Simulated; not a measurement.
# Electron–phonon scattering in HfTe2 (P-3m1)

Question: is the lattice of HfTe2 (P-3m1) stable, and if so, what are its coupling constant and resistivity?

Main program and level: unnamed code; DFT PBEsol, scalar-relativistic, plane waves, PAW; PAW set soft_1.

## Step 1: Starting point

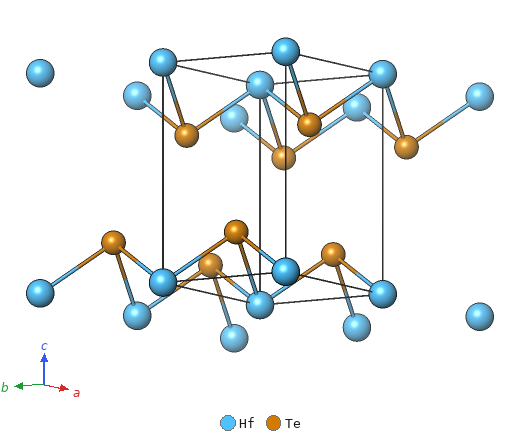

The cell as given, from a free direction (hafnium blue, tellurium orange). 2×2×1 cells are drawn. Bonds to atoms that aren't drawn are left out. Some periodic images of atoms are drawn too.

## Step 2: Relaxation

The structure is brought to rest under this functional.

input.yaml reads:

```yaml
crystal:
  lattice:
    - [3.9924001523, 0.0, 0.0]
    - [-1.9962000762, 3.457519954, 0.0]
    - [0.0, 0.0, 7.03236271]
  atoms:
    - { symbol: Hf, position: [0.0, 0.0, 0.0] }
    - { symbol: Te, position: [0.33333333, 0.66666667, 0.24730065] }
    - { symbol: Te, position: [0.66666667, 0.33333333, 0.75269935] }
kpoints:
  mp_grid: { grid: [9, 9, 4] }
hamiltonian:
  xc: pbesol
  pseudopotentials: { kind: paw, paw: { folder: soft_1 }, xc_functional: pbe }
scf:
  occupations: { method: gaussian, width: 0.1 }
output:
  forces: true
  stress: true
  eigenvalues: true
relax:
  adjacent_minimum: "off"
  f_tol: 0.005
  max_steps: 80
  cell: { stress_tol: 0.05 }
```

On the command line:

```
$ dft run input.yaml --threads 4 --pin off --max-ram 12288MiB --backend cpu --events-out ev --progress --plain --runs-dir out
```

Numbers of over 12 decimals in the logs are rounded to 6 here.

What it wrote:

```text
Engine: dft, aarch64-unknown-linux-gnu
Pseudopotentials: kind: paw
Pseudopotential: Hf, paw, valence charge 26, recommended cutoff 420 eV (normal), soft_1/Hf.paw
Pseudopotential: Te, paw, valence charge 16, recommended cutoff 420 eV (normal), soft_1/Te.paw
Functional definition: PBEsol
  exchange = pbesol_x
  correlation = pbesol_c
Crystal: 3 atoms, lattice volume = 97.073 Å³
Basis set: ecut = 420 eV, 1943 PW (Γ), exchange–correlation on 54×54×96 points (8 copies of the dense FFT grid, shifted against one another)
Bands: 35, of which v1, the nominal top of the filled ones, is band 29 counted from 1 (28 counted from 0)
Symmetry: 12 space group operations
Space group: P-3m1 (ITA 164), of the structure as read, at distance tolerance 4.6e-5 Å
k-points: 43 of 324
Non-local potential: Hf, projectors of the file, l = 0: 3, l = 1: 2, l = 2: 2, l = 3: 3
Non-local potential: Te, projectors of the file, l = 0: 2, l = 1: 2, l = 2: 2, l = 3: 1
PAW form: soft (Blöchl's): semilocal exchange-correlation on the pseudo side does not see the compensation charge
PAW frozen core: Hf, regenerated for the run's functional, and the local potential with it (the file was generated under x = pbe(κ = 0.804, μ = 0.219515), c = pbe(β = 0.066725))
PAW frozen core: Te, regenerated for the run's functional, and the local potential with it (the file was generated under x = pbe(κ = 0.804, μ = 0.219515), c = pbe(β = 0.066725))
PAW one-centre angular grid: Hf, 590 points (default); XC on 64 Gauss nodes
PAW one-centre angular grid: Te, 590 points (default); XC on 64 Gauss nodes
Initial density: superposition of atomic densities (chi_scale 0.1, normalization cell, long waves kept (reshape's long-wave potential 0.12 eV rms))
Initial wavefunctions: pseudopotential atomic-orbital guess
Functional: x = pbesol(κ = 0.804, μ = 0.123457), c = pbesol(β = 0.046)
SCF iter   1: F=—  HF=-29408.701893 eV  |F-HF|=—  |Δ(HF+E_count)|=         —  Δρ=8.89e-2  dr2=3.40e1  ethr=3.10e-3  ⟨swp⟩=6.3  Hψ=5895  notcnv=0
preconditioner: auto → LDOS  [metal: Δε(μ)=0.021 eV  Ē_g=12.741 eV  σ=0.100 eV  W_gap=0.11  n_scr=22 (ndim 8)  ℏωp=20.6 eV  f_vac=0.075  D(μ)=3.00/eV (n_scr^D=22)  β→1.0]
SCF iter   2: F=—  HF=-29404.885769 eV  |F-HF|=—  |Δ(HF+E_count)|=    3.82e0  Δρ=4.11e-2  dr2=1.94e0  ethr=3.10e-3  ⟨swp⟩=4.9  Hψ=3811  notcnv=0  defer=44
SCF iter   3: F=—  HF=-29404.578983 eV  |F-HF|=—  |Δ(HF+E_count)|=   3.07e-1  Δρ=1.35e-2  dr2=7.18e-1  ethr=3.10e-3  ⟨swp⟩=3.0  Hψ=3196  notcnv=0  defer=44
SCF iter   4: F=—  HF=-29404.395798 eV  |F-HF|=—  |Δ(HF+E_count)|=   1.83e-1  Δρ=6.44e-3  dr2=6.61e-2  ethr=1.24e-3  ⟨swp⟩=3.0  Hψ=2699  notcnv=0  defer=50
SCF iter   5: F=—  HF=-29404.372747 eV  |F-HF|=—  |Δ(HF+E_count)|=   2.31e-2  Δρ=2.31e-3  dr2=1.11e-2  ethr=1.14e-4  ⟨swp⟩=2.0  Hψ=2730  notcnv=0  defer=51
SCF iter   6: F=—  HF=-29404.371569 eV  |F-HF|=—  |Δ(HF+E_count)|=   1.18e-3  Δρ=6.24e-4  dr2=8.79e-4  ethr=1.91e-5  ⟨swp⟩=2.0  Hψ=1771  notcnv=0  defer=51
SCF iter   7: F=—  HF=-29404.371367 eV  |F-HF|=—  |Δ(HF+E_count)|=   2.01e-4  Δρ=1.90e-4  dr2=8.83e-5  ethr=1.51e-6  ⟨swp⟩=2.2  Hψ=2042  notcnv=0  defer=51
SCF iter   8: F=—  HF=-29404.371348 eV  |F-HF|=—  |Δ(HF+E_count)|=   1.99e-5  Δρ=5.34e-5  dr2=5.15e-6  ethr=1.52e-7  ⟨swp⟩=2.2  Hψ=2244  notcnv=0  defer=51
SCF iter   9: F=-29404.371347 eV  HF=-29404.371347 eV  |F-HF|=3.62e-8  |Δ(HF+E_count)|=   6.73e-7  Δρ=8.17e-6  dr2=5.48e-8  ethr=1.72e-10  ⟨swp⟩=12.4  Hψ=8992  notcnv=0
SCF 1 converged in 9 iterations: F = -29404.371347 eV  dr2 = 5.48e-8
  greatest PAW one-centre occupation: 0.998 electrons in one spin orbital (limit 2), on the Hf atom at site 0 (counted from 0), in its partial waves of l = 3
relax step   1: F+E_penalty+E_count = -29404.37134683 eV  Δ(F+E_penalty+E_count) = +0.000e0 eV  max|allowed force component| = 1.345e-2 eV/Å  Δτ_max = 0.0000 Å  P = -1.970 GPa  Ω = 97.073 Å³  (9 SCF iters, dr2 threshold 1.00e-7 eV, accepted)
Crystal: 3 atoms, lattice volume = 85.913 Å³
Basis set: ecut = 420 eV, 1667 PW (Γ), exchange–correlation on 54×54×96 points (8 copies of the dense FFT grid, shifted against one another)
Initial density: handed on by an earlier stage of this run
Initial wavefunctions: those handed on with the density
iter 1 solved again at ethr=2.93e-3 eV; its pass at ethr=3.10e-3 eV (dr2=1.70e0 eV) is discarded
SCF iter   1: F=—  HF=-29404.675960 eV  |F-HF|=—  |Δ(HF+E_count)|=         —  Δρ=1.91e-2  dr2=1.72e0  ethr=2.93e-3  ⟨swp⟩=1.0  Hψ=7828  notcnv=0
preconditioner: auto → LDOS  [metal: Δε(μ)=0.032 eV  Ē_g=11.658 eV  σ=0.100 eV  W_gap=0.18  n_scr=22 (ndim 8)  ℏωp=21.9 eV  f_vac=0.026  D(μ)=1.17/eV (n_scr^D=2)  β→1.0]
SCF iter   2: F=—  HF=-29404.743801 eV  |F-HF|=—  |Δ(HF+E_count)|=   6.78e-2  Δρ=2.04e-2  dr2=1.96e0  ethr=2.93e-3  ⟨swp⟩=4.0  Hψ=3567  notcnv=0  defer=4
SCF iter   3: F=—  HF=-29404.435442 eV  |F-HF|=—  |Δ(HF+E_count)|=   3.08e-1  Δρ=4.87e-3  dr2=9.96e-2  ethr=2.93e-3  ⟨swp⟩=2.9  Hψ=2099  notcnv=0  defer=44
SCF iter   4: F=—  HF=-29404.421611 eV  |F-HF|=—  |Δ(HF+E_count)|=   1.38e-2  Δρ=7.66e-4  dr2=2.39e-4  ethr=1.72e-4  ⟨swp⟩=2.0  Hψ=1916  notcnv=0  defer=47
SCF iter   5: F=—  HF=-29404.421850 eV  |F-HF|=—  |Δ(HF+E_count)|=   2.39e-4  Δρ=3.66e-4  dr2=1.14e-4  ethr=4.11e-7  ⟨swp⟩=2.9  Hψ=3126  notcnv=0  defer=46
SCF iter   6: F=—  HF=-29404.421734 eV  |F-HF|=—  |Δ(HF+E_count)|=   1.16e-4  Δρ=8.29e-5  dr2=4.01e-6  ethr=1.97e-7  ⟨swp⟩=2.0  Hψ=2696  notcnv=0  defer=46
SCF iter   7: F=—  HF=-29404.421734 eV  |F-HF|=—  |Δ(HF+E_count)|=   1.11e-7  Δρ=2.89e-5  dr2=8.75e-7  ethr=5.17e-10  ⟨swp⟩=12.0  Hψ=8626  notcnv=0
SCF iter   8: F=-29404.421734 eV  HF=-29404.421734 eV  |F-HF|=3.41e-9  |Δ(HF+E_count)|=   2.47e-8  Δρ=7.81e-6  dr2=2.49e-8  ethr=5.17e-10  ⟨swp⟩=5.1  Hψ=5651  notcnv=0
SCF 2 converged in 8 iterations: F = -29404.421734 eV  dr2 = 2.49e-8
relax step   2: F+E_penalty+E_count = -29404.42173361 eV  Δ(F+E_penalty+E_count) = -5.039e-2 eV  max|allowed force component| = 1.365e-1 eV/Å  Δτ_max = 0.1465 Å  P = +0.093 GPa  Ω = 85.913 Å³  energy of the carried Pulay correction = +2.517e-3 eV  (8 SCF iters, dr2 threshold 3.00e-7 eV, accepted)
Crystal: 3 atoms, lattice volume = 87.438 Å³
Basis set: ecut = 420 eV, 1703 PW (Γ), exchange–correlation on 54×54×96 points (8 copies of the dense FFT grid, shifted against one another)
iter 1 solved again at ethr=1.08e-4 eV; its pass at ethr=3.10e-3 eV (dr2=6.24e-2 eV) is discarded
SCF iter   1: F=—  HF=-29404.446246 eV  |F-HF|=—  |Δ(HF+E_count)|=         —  Δρ=3.83e-3  dr2=6.28e-2  ethr=1.08e-4  ⟨swp⟩=1.0  Hψ=8315  notcnv=0
preconditioner: auto → LDOS  [metal: Δε(μ)=0.008 eV  Ē_g=11.506 eV  σ=0.100 eV  W_gap=0.04  n_scr=22 (ndim 8)  ℏωp=21.8 eV  f_vac=0.042  D(μ)=1.30/eV (n_scr^D=2)  β→1.0]
SCF iter   2: F=—  HF=-29404.447707 eV  |F-HF|=—  |Δ(HF+E_count)|=   1.46e-3  Δρ=3.90e-3  dr2=6.63e-2  ethr=1.08e-4  ⟨swp⟩=2.4  Hψ=3005  notcnv=0
SCF iter   3: F=—  HF=-29404.436854 eV  |F-HF|=—  |Δ(HF+E_count)|=   1.09e-2  Δρ=6.06e-4  dr2=1.09e-3  ethr=1.08e-4  ⟨swp⟩=2.0  Hψ=1854  notcnv=0
SCF iter   4: F=—  HF=-29404.436746 eV  |F-HF|=—  |Δ(HF+E_count)|=   1.08e-4  Δρ=1.58e-4  dr2=1.10e-5  ethr=1.88e-6  ⟨swp⟩=3.0  Hψ=2744  notcnv=0
SCF iter   5: F=—  HF=-29404.436729 eV  |F-HF|=—  |Δ(HF+E_count)|=   1.79e-5  Δρ=7.22e-5  dr2=3.64e-6  ethr=1.90e-8  ⟨swp⟩=2.1  Hψ=2762  notcnv=0
SCF iter   6: F=-29404.436726 eV  HF=-29404.436726 eV  |F-HF|=3.46e-8  |Δ(HF+E_count)|=   2.48e-6  Δρ=2.47e-5  dr2=1.99e-7  ethr=5.17e-10  ⟨swp⟩=5.9  Hψ=8552  notcnv=0
SCF 3 converged in 6 iterations: F = -29404.436726 eV  dr2 = 1.99e-7
relax step   3: F+E_penalty+E_count = -29404.43672615 eV  Δ(F+E_penalty+E_count) = -1.499e-2 eV  max|allowed force component| = 1.134e-1 eV/Å  Δτ_max = 0.0336 Å  P = +0.337 GPa  Ω = 87.438 Å³  energy of the carried Pulay correction = +2.142e-3 eV  (6 SCF iters, dr2 threshold 3.00e-7 eV, accepted)
[...]
relax step   4: F+E_penalty+E_count = -29404.44462602 eV  Δ(F+E_penalty+E_count) = -7.900e-3 eV  max|allowed force component| = 3.436e-2 eV/Å  Δτ_max = 0.0342 Å  P = -0.008 GPa  Ω = 86.468 Å³  energy of the carried Pulay correction = +2.379e-3 eV  (6 SCF iters, dr2 threshold 3.00e-7 eV, accepted)
[...]
relax step   5: F+E_penalty+E_count = -29404.44510164 eV  Δ(F+E_penalty+E_count) = -4.756e-4 eV  max|allowed force component| = 3.136e-3 eV/Å  Δτ_max = 0.0153 Å  P = +0.049 GPa  Ω = 85.770 Å³  energy of the carried Pulay correction = +2.553e-3 eV  (6 SCF iters, dr2 threshold 7.38e-8 eV, accepted)
[...]
relax step   6: F+E_penalty+E_count = -29404.44485669 eV  Δ(F+E_penalty+E_count) = +2.450e-4 eV  max|allowed force component| = 4.475e-2 eV/Å  Δτ_max = 0.0016 Å  P = -0.219 GPa  Ω = 86.111 Å³  energy of the carried Pulay correction = +2.468e-3 eV  (6 SCF iters, dr2 threshold 5.44e-8 eV, rejected (line search))
[...]
relax step   7: F+E_penalty+E_count = -29404.44516820 eV  Δ(F+E_penalty+E_count) = -6.656e-5 eV  max|allowed force component| = 3.075e-4 eV/Å  Δτ_max = 0.0028 Å  P = +0.004 GPa  Ω = 85.917 Å³  energy of the carried Pulay correction = +2.516e-3 eV  (8 SCF iters, accepted)
Basis set: ecut = 420 eV, 1691 PW (Γ), exchange–correlation on 54×54×90 points (8 copies of the dense FFT grid, shifted against one another)
Initial wavefunctions: pseudopotential atomic-orbital guess (no wavefunctions were taken with the density)
iter 1 solved again at ethr=5.17e-7 eV; its pass at ethr=3.10e-3 eV (dr2=3.00e-4 eV) is discarded
SCF iter   1: F=—  HF=-29404.443106 eV  |F-HF|=—  |Δ(HF+E_count)|=         —  Δρ=1.13e-4  dr2=2.31e-6  ethr=5.17e-7  ⟨swp⟩=3.1  Hψ=9957  notcnv=0
preconditioner: auto → LDOS  [metal: Δε(μ)=0.050 eV  Ē_g=11.535 eV  σ=0.100 eV  W_gap=0.27  n_scr=22 (ndim 8)  ℏωp=21.9 eV  f_vac=0.026  D(μ)=1.14/eV (n_scr^D=2)  β→1.0]
SCF iter   2: F=—  HF=-29404.443117 eV  |F-HF|=—  |Δ(HF+E_count)|=   1.07e-5  Δρ=9.53e-5  dr2=5.92e-6  ethr=3.98e-9  ⟨swp⟩=3.0  Hψ=3233  notcnv=0
SCF iter   3: F=—  HF=-29404.443108 eV  |F-HF|=—  |Δ(HF+E_count)|=   9.45e-6  Δρ=3.22e-5  dr2=9.69e-7  ethr=3.98e-9  ⟨swp⟩=3.0  Hψ=3044  notcnv=0
SCF iter   4: F=—  HF=-29404.443107 eV  |F-HF|=—  |Δ(HF+E_count)|=   6.19e-7  Δρ=4.96e-6  dr2=3.89e-8  ethr=1.67e-9  ⟨swp⟩=2.0  Hψ=2748  notcnv=0
SCF iter   5: F=—  HF=-29404.443107 eV  |F-HF|=—  |Δ(HF+E_count)|=   1.49e-8  Δρ=1.23e-6  dr2=6.24e-10  ethr=6.70e-11  ⟨swp⟩=2.0  Hψ=2749  notcnv=0
SCF iter   6: F=—  HF=-29404.443107 eV  |F-HF|=—  |Δ(HF+E_count)|=  4.87e-10  Δρ=4.15e-7  dr2=1.34e-10  ethr=1.08e-12  ⟨swp⟩=2.0  Hψ=2707  notcnv=0
SCF iter   7: F=-29404.443107 eV  HF=-29404.443107 eV  |F-HF|=0.00e0  |Δ(HF+E_count)|=  2.55e-11  Δρ=3.62e-8  dr2=5.99e-13  ethr=1.00e-12  ⟨swp⟩=6.4  Hψ=7346  notcnv=0
SCF 8 converged in 7 iterations: F = -29404.443107 eV  dr2 = 5.99e-13
relax step   8: F+E_penalty+E_count = -29404.44310688 eV  Δ(F+E_penalty+E_count) = +2.061e-3 eV  max|allowed force component| = 5.283e-4 eV/Å  Δτ_max = 0.0000 Å  P = -0.008 GPa  Ω = 85.917 Å³  stress off target by 1.07e-2 GPa  SCF on the basis re-selected at this cell (its energy is not comparable with the rows above)  (7 SCF iters)
basis re-selected at this cell: Δ(F+E_penalty+E_count) = +2.061e-3 eV, ΔP = -0.012 GPa vs the last step (what re-selecting the basis moved, of the pressure what is left beyond the Pulay correction that the steps carried, after the strain that the cell walked since its last selection, with what the two solves' SCF thresholds leave and, on support functions, any second-order correction that the steps lacked; it is no measure of the basis error at this ecutwfc). The dense FFT grid was sized anew with the basis: this SCF ran on 27×27×45 points, the steps before it on 27×27×48, so part of this shift can come from that change (see relax.cell in the input reference). [rest of the remark cut]
SCF converged after 7 iterations
Free energy (F): -29404.443107 eV
Harris-Foulkes:  -29404.443107 eV  (|F-HF|=0.00e0)
Internal energy: -29404.437429 eV  (E = F + TS)
E sigma→0 (E₀):  -29404.440268 eV
Entropy (-TS):   -0.005678 eV (-1.893 meV/atom)
Fermi energy:    11.490292 eV
--- Per-component energies (eV) ---
  E_band       = -627.834322
  E_kinetic    = 752.793852
  E_local      = -11520.619910  (includes V_loc(G=0)·N_el)
  E_nonlocal   = 204.417015
  E_hartree    = 5625.295780
  E_xc         = -507.011614
  E_vxc        = -457.778251  (∫ρ·V_xc dr)
  E_paw        = -16765.336762  (= ΣΔE_a)
  E_vpaw       = -857.238875  (= ΣTr[D̂ρ^β])
  E_aug_tail   = 0.000272  (compensation charges beyond the density's cutoff)
  E_ewald      = -7195.976740
  E_core_change = 2.000679  (= ΣΔE_core)
  E_smearing   = -0.005678  (= −TS)
  E_closure    = 0.000000  (closes the sum)
  Σ components = -29404.443107   (vs F -29404.443107, Δ=0.00e0)
--- Forces (eV/Å), atoms counted from 1 ---
  atom   1  Hf     0.00000000     0.00000000     0.00000000
  atom   2  Te    -0.00000000     0.00000000     0.00052833
  atom   3  Te     0.00000000    -0.00000000    -0.00052833
  max |Σ_I F_I| component: 4.63e-18 eV/Å
--- Stress (GPa, compression-positive) ---
       -0.010668       0.000000       0.000000
        0.000000      -0.010668       0.000000
        0.000000       0.000000      -0.003098
  P = ⅓ Tr σ = -0.0081 GPa (-0.081 kbar)
--- Band table (eV; the first three rows and the last of 43) ---
  k-point 0: bands = [... 25 lower, 9.4551, 11.7893, 12.1098, 12.1098, 12.1952, 12.5105, 12.5105, 15.3699, ... 2 higher]
  k-point 1: bands = [... 25 lower, 9.5011, 10.2287, 11.9320, 11.9320, 12.4945, 12.4945, 12.8208, 15.7002, ... 2 higher]
  k-point 2: bands = [... 25 lower, 9.5510, 9.5510, 11.7673, 11.7673, 12.4770, 12.4770, 12.9693, 16.0634, ... 2 higher]
  k-point 42: bands = [... 25 lower, 7.3705, 8.3042, 9.5059, 9.5059, 13.2108, 13.2108, 13.2435, 16.2364, ... 2 higher]
--- Relaxed structure (7 steps of the walk, 6 accepted, 1 SCFs on fresh bases) ---
  F+E_penalty+E_count = -29404.44310688 eV   max|allowed force component| = 5.283e-4 eV/Å   (the final SCF, on the basis selected at the relaxed cell)
  cell:  # Å, volume = 85.9171 Å³
    - [3.880328, 2.805714030312259e-11, 6.7324008459505514e-18]
    - [-1.940164, 3.360463, -1.3464801691901058e-17]
    - [1.1858702247296291e-17, -2.0539874803805345e-17, 6.588889]
  atoms:
    - { symbol: Hf, position: [0, 0, 0] }
    - { symbol: Te, position: [0.333333, 0.666667, 0.269996] }
    - { symbol: Te, position: [0.666667, 0.333333, 0.730004] }
```

Run time: 15 s. Hardware: 4 threads of Arm Neoverse V2, shared host; peak memory 0.5 GiB.

Relaxation path:

| step | energy less that of the first step (eV) | largest force component (eV/Å) | pressure (GPa) | volume (Å³) |
| --- | --- | --- | --- | --- |
| 1 | 0.0000 | 0.0135 | -1.97 | 97.07 |
| 2 | -0.0504 | 0.1365 | 0.09 | 85.91 |
| 3 | -0.0654 | 0.1134 | 0.34 | 87.44 |
| 4 | -0.0733 | 0.0344 | -0.01 | 86.47 |
| 5 | -0.0738 | 0.0031 | 0.05 | 85.77 |
| 6 | -0.0735 | 0.0447 | -0.22 | 86.11 |
| 7 | -0.0738 | 0.0003 | 0.00 | 85.92 |
| 8* | -0.0718 | 0.0005 | -0.01 | 85.92 |

Relaxation steps marked * repeat the geometry before them on a plane-wave basis chosen anew for their cell, so energy and pressure can jump there. Relaxation step 6 was tried and not accepted.

Forces are held to the 12 operations that the run works with; a distortion that breaks them can't arise in this run.

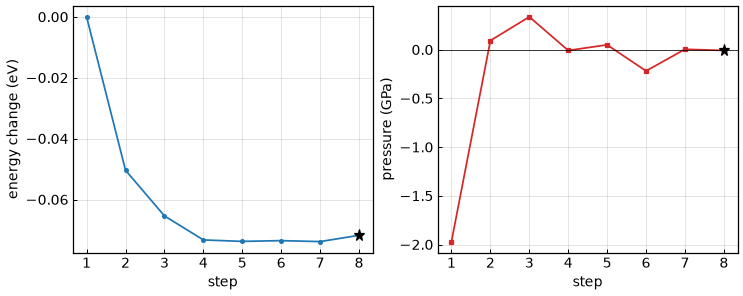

Energy and pressure along the relaxation. Stars mark steps on a basis chosen anew.

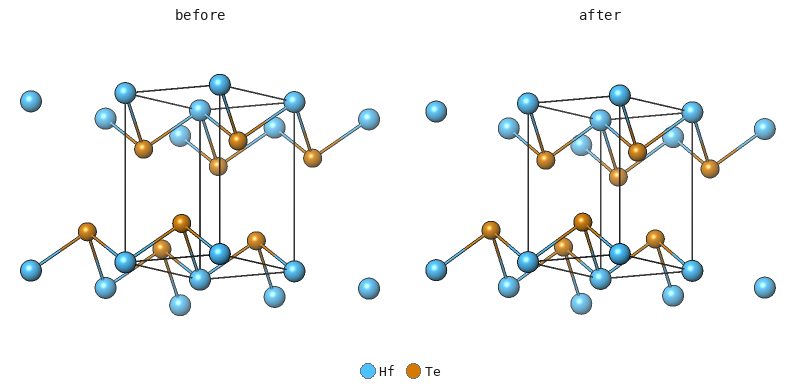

The structure before and after the relaxation, drawn at the same scale. Bonds to atoms that aren't drawn are left out.

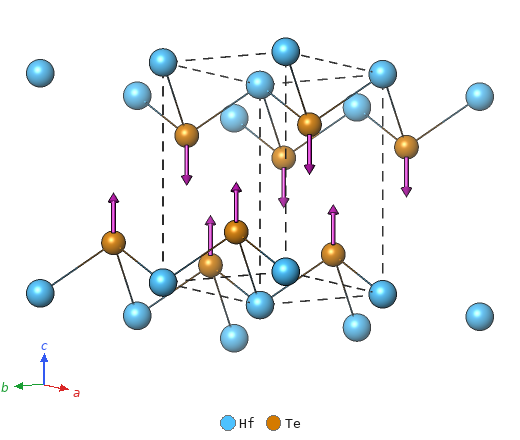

Displacements in the relaxation, exaggerated, measured against the changing cell; the longest in the cell stands for 0.15 Å. Bonds to atoms that aren't drawn are left out. 2×2×1 cells are drawn. Some periodic images of atoms are drawn too.

| conventional cell, symmetrised | before | after | change |
| --- | --- | --- | --- |
| a (Å) | 3.992 | 3.880 | -2.8 % |
| b (Å) | 3.992 | 3.880 | -2.8 % |
| c (Å) | 7.032 | 6.589 | -6.3 % |
| volume (Å³/atom) | 32.36 | 28.64 | -11.5 % |

The atoms that moved most (Å, as changes of fractional coordinates times the final cell):

| atom | dx | dy | dz | length |
| --- | --- | --- | --- | --- |
| Te2 | 0.000 | 0.000 | 0.150 | 0.150 |
| Te3 | 0.000 | 0.000 | -0.150 | 0.150 |

Final coordinates:

```xyz
3
Lattice="3.8803 0.0000 0.0000 -1.9402 3.3605 0.0000 0.0000 0.0000 6.5889" Properties=species:S:1:pos:R:3 pbc="T T T"
Hf    0.0000    0.0000    0.0000
Te    0.0000    2.2403    1.7790
Te    1.9402    1.1202    4.8099
```

This step gave:

| Item | Value |
| --- | --- |
| pressure | -0.008144 GPa |
| volume per atom | 28.64 Å³/atom |
| metallic on mesh | yes |
| gap on the k-mesh | 0 eV |

The largest force is now 5.3e-4 eV/Å and the largest stress component 0.011 GPa.

(Part 1 of 5 ends here.)

[Logs are printed without paths, hosts, clocks, repeated set-up lines and the standing remarks that a program may print on its own settings, such as how far it seeks lower states.]

[Hosts, paths, dates, database ids (printed as entryN), source tags and the programs' standing remarks are cut or masked in the printed files.]
